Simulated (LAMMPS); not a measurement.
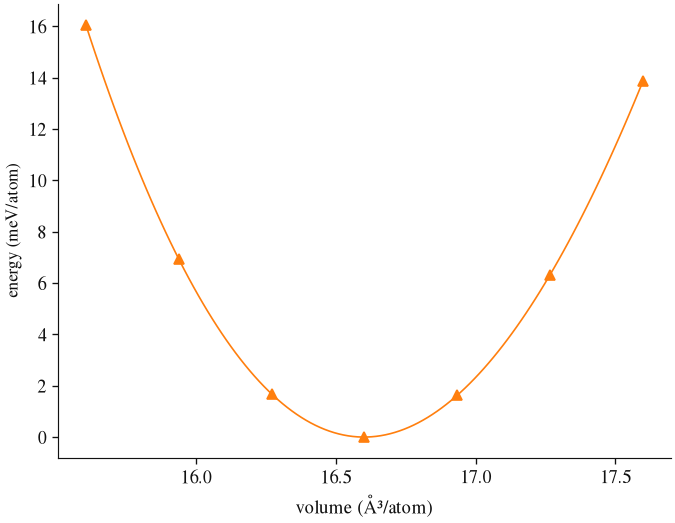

The plot gives the computed energy against volume for Al, space group Fm-3m (No. 225).

Cell as given: a = 2.864 Å, b = 2.864 Å, c = 2.864 Å, α = 60.00°, β = 60.00°, γ = 60.00°; 1 atom.

Method: interatomic potential or force field; energies at scaled volumes of the given cell, shape and fractions fixed unless a setting frees them, counted from the fit's minimum, third-order Birch-Murnaghan fit (LAMMPS 22 Jul 2025 update 4).

method analytic-bond-order; potentials AlCu.bop.table.

**Give the fitted equation-of-state parameters.**

A third-order Birch–Murnaghan fit gives V0 = 16.60 Å³/atom, B0 = 79.9 GPa.

The computed values:

```json
{"volume (Å³/atom)": "15.61", "energy (meV/atom)": "16.06"}
{"volume (Å³/atom)": "15.94", "energy (meV/atom)": "6.95"}
{"volume (Å³/atom)": "16.27", "energy (meV/atom)": "1.68"}
{"volume (Å³/atom)": "16.60", "energy (meV/atom)": "0.00"}
{"volume (Å³/atom)": "16.93", "energy (meV/atom)": "1.63"}
{"volume (Å³/atom)": "17.27", "energy (meV/atom)": "6.32"}
{"volume (Å³/atom)": "17.60", "energy (meV/atom)": "13.85"}
```

The LAMMPS run behind this took 0.21 s of wall time on one thread of Arm Neoverse V1. The command was `lmp -in in.lammps -log none -nocite`. The host was shared with other jobs.
